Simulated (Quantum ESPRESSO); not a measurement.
System: TaAgO3, space group Pm-3m.

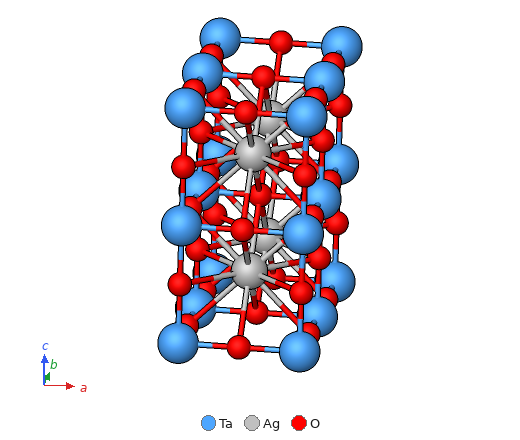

The structure (tantalum blue, silver light grey, oxygen red). 1×2×2 cells are drawn. Some periodic images of atoms are drawn too.

The structure is cubic, space group Pm-3m (No. 221). The conventional cell has a = 3.906 Å, b = 3.906 Å, c = 3.906 Å, α = 90.00°, β = 90.00°, γ = 90.00°. Nearest to Ta lie 6 O at 1.95 Å. Nearest to Ag lie 12 O at 2.76 Å. O has 2 Ta at 1.95 Å and 4 Ag at 2.76 Å nearest. Farther neighbours and most contacts between anions are not listed.

```xyz
5
Lattice="3.9059 0.0000 0.0000 0.0000 3.9059 0.0000 0.0000 0.0000 3.9059" Properties=species:S:1:pos:R:3 pbc="T T T"
Ta    0.0000    0.0000    0.0000
Ag    1.9529    1.9529    1.9529
O     0.0000    0.0000    1.9529
O     0.0000    1.9529    0.0000
O     1.9529    0.0000    0.0000
```

Method: DFT LDA, scalar-relativistic, plane waves, PseudoDojo norm-conserving pseudopotentials (Quantum ESPRESSO 7.5). Settings: cutoff 95 Ry, 8×8×8 k-mesh, fixed occupations, response threshold 1.00e-18, field response on, q point (0, 0, 0).

Question: Predict the Born charge (rows field, columns displacement), before the sum rule.

Neutrality makes the Born charges add up to zero. The most electronegative element, O, alone carries negative charge. Symmetry leaves 3 kinds of site among the 5 atoms, and equivalent atoms share their principal values. Mean Born charge (rows field, columns displacement), before the sum rule: Ta1 8.83, Ag2 1.57, O3 -3.47 e.

Born charge (rows field, columns displacement), before the sum rule (e), principal values of the symmetric part by kind of site:

```csv
atom,atoms with these values,low,middle,high,mean
Ta1,1,8.83,8.83,8.83,8.83
Ag2,1,1.57,1.57,1.57,1.57
O3,3,-6.68,-1.86,-1.86,-3.47
```

In full for Ag2:

```
1.57 0.00 0.00
0.00 1.57 0.00
0.00 0.00 1.57
```

Wall times in the study that this comes from, which may hold more runs than are used here (LDA, TaAgO3, 5 atoms, k-mesh 8×8×8, cutoff 95 Ry), all on 8 MPI ranks of Arm Neoverse V2, shared host:

| program | run | wall time |
| --- | --- | --- |
| Quantum ESPRESSO's pw.x | SCF | 23 s |
| Quantum ESPRESSO's ph.x | phonons by linear response | 14 min |

Each time is that of one step. Some steps read the files of earlier runs, which need not all be listed here.

[Host names and launcher messages were left out of these logs when they were recorded.]

[Logs are printed without paths, hosts, clocks, repeated set-up lines and the standing remarks that a program may print on its own settings, such as how far it seeks lower states.]

[Hosts, paths, dates, database ids (printed as entryN), source tags and the programs' standing remarks are cut or masked in the printed files.]
